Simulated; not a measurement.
# ZrO₂: the best doping with holes

ZrO₂, tetragonal, space group P4₂/mnm (No. 136), with a = 4.851 Å and c = 3.240 Å, at 300 K. Bands from the unnamed code (PBEsol, 10 × 10 × 16 k-points) were interpolated to a fine mesh. Transport follows from them with one relaxation time τ for all states and with bands that stay as they are when carriers are added.

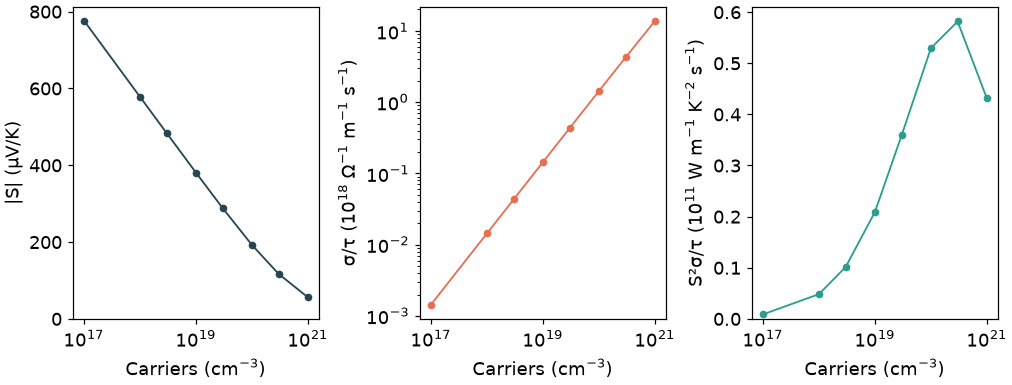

More holes conduct better but lower |S|; S²σ weighs the two. Of the dopings shown, 3 × 10²⁰ cm⁻³ gives the largest S²σ/τ, 5.82 × 10¹⁰ W m⁻¹ K⁻² s⁻¹, with |S| = 117 µV/K. To turn this into a power factor one needs τ, which these bands don't give: with τ = 10 fs it would be 5.8 µW cm⁻¹ K⁻². Dopants may not dissolve in such amounts. Holes in wide-gap oxides tend to be trapped, so they may not conduct in bands at all. Spin–orbit coupling is left out; it would split the bands at the edges, which can change the curves for holes most. This is not the usual form of ZrO₂, which has the space group P2₁/c.

Unless a measurement is named, the values are calculated.

Wall times in the study that this comes from, which may hold more runs than are used here (unnamed code, PBEsol, ZrO2, 6 atoms, k-mesh 4×4×6, cutoff 600 eV), all on 4 threads of Arm Neoverse V1, shared host:

| run | dense mesh | runs | wall time |
| --- | --- | --- | --- |
| SCF | – | 1 | 2.6 s |
| cell relaxation | – | 2 | 5.8 to 8.2 s each |
| SCF, dense-mesh levels and bands, from a saved state | 10×10×16 | 1 | 9.8 s |
| SCF and states at listed k-points, from a saved state | – | 1 | 12 s |

Each time is that of one step. Some steps read the files of earlier runs, which need not all be listed here.
